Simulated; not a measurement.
# La₃Se₄: crystal structure

La₃Se₄ (space group I4̄3d, No. 220); a = 9.102 Å. This is the relaxed structure, by PBE.

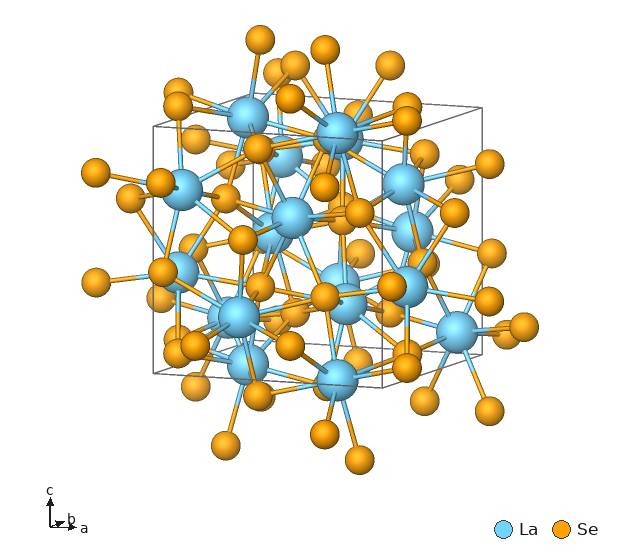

The frame is the conventional cell. Atoms beyond the cell are drawn where they complete the neighbours of those inside.

**How many Se atoms surround each La, and how far away?** Eight Se, four at 3.07 Å and four at 3.23 Å.

**And seen from Se: to which atoms is it bound?** To six La.

**Which formula do these two numbers give?** Each La has 8 bonds to Se and each Se has 6 to La, so there are 8/6 Se for each La: La₃Se₄.

Run time: 31 s on 4 threads of Intel Xeon Platinum 8375C at 2.90GHz (Ice Lake), shared host (cell relaxation, PBE, La3Se4, 14 atoms, k-mesh 4×4×4, cutoff 420 eV).
